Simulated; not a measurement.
# BP: the dielectric function

BP, cubic, space group F4̄3m (No. 216); a = 4.538 Å. The program computed the response with PBE, for independent particles, on a mesh of 11 × 11 × 11 k-points, with Gaussian lines of 0.17 eV full width.

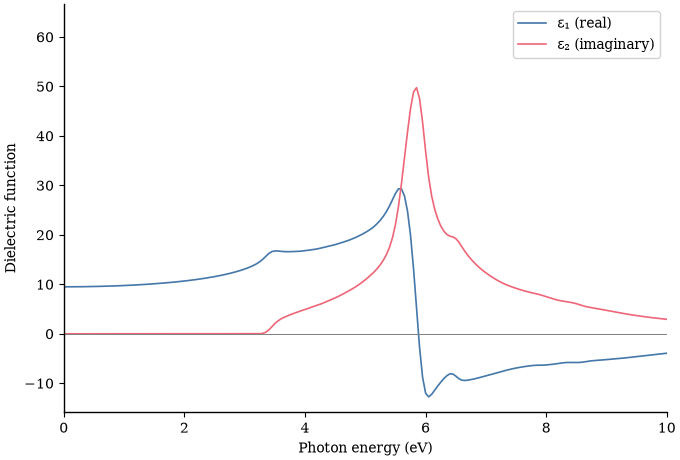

**What refractive index does the plot give for light well below the gap?** √9.49 = 3.08.

**At which photon energy is ε₂ largest?** At 5.8 eV.

Weak waves in the curves can still stem from the k-mesh. The attraction between electron and hole is left out; it would move strength to lower energies. Local fields are left out too. The smallest gap of all, 1.27 eV on the mesh, is indirect; the weak absorption that sets in there needs phonons and is missing here. PBE as a rule gives too small gaps, so direct absorption probably starts at a higher energy in the real crystal.

Measured cost: 7.5 s on 2 threads of Arm Neoverse V1, shared host (SCF and optical response, PBE, BP, 2 atoms, k-mesh 8×8×8, cutoff 420 eV, dense mesh 11×11×11).
